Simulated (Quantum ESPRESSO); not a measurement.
# Electron bands of RbBr

RbBr in the cubic space group Fm3̄m, with a = 6.854 Å. The plot shows bands taken from a PBE calculation with spin–orbit coupling by Quantum ESPRESSO (a plane-wave cutoff of 1034 eV). Dots are the computed points. Zero is the top of the valence band.

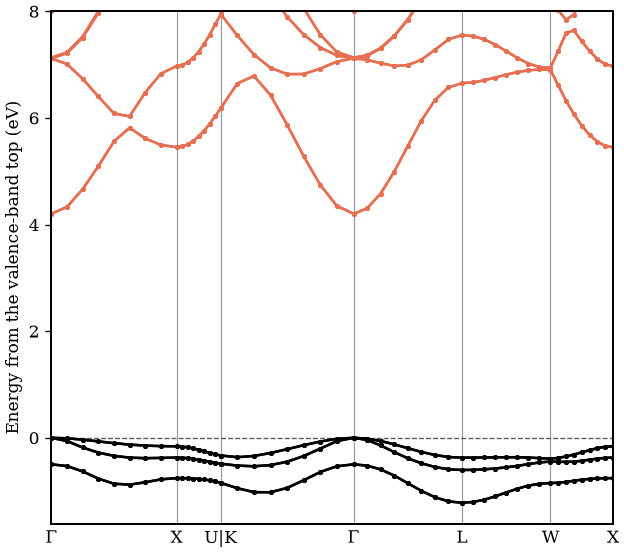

Both band edges lie at Γ on this path. The smallest gap on the path, 4.20 eV, is a vertical one to within 0.01 eV. The top valence bands (3 of them) reach down to −1.2 eV. PBE as a rule gives too small a gap, so the measured one is probably larger.

| point | highest filled (eV) | lowest empty (eV) | difference (eV) |
| --- | --- | --- | --- |
| Γ | 0.00 | 4.20 | 4.20 |
| X | −0.16 | 5.45 | 5.61 |
| U | −0.33 | 6.19 | 6.52 |
| K | −0.33 | 6.19 | 6.52 |
| L | −0.37 | 6.65 | 7.03 |
| W | −0.39 | 6.91 | 7.30 |

Wall times in the study that this comes from, which may hold more runs than are used here (Quantum ESPRESSO's pw.x, PBE, spin-orbit, RbBr, 2 atoms, cutoff 76 Ry), all on 4 MPI ranks of Arm Neoverse V1, shared host:

| run | k-mesh | wall time |
| --- | --- | --- |
| SCF | 6×6×6 | 52 s |
| bands at fixed density | – | 56 s |

Each time is that of one step. Some steps read the files of earlier runs, which need not all be listed here.

[This study's Quantum ESPRESSO runs used version 7.5.]
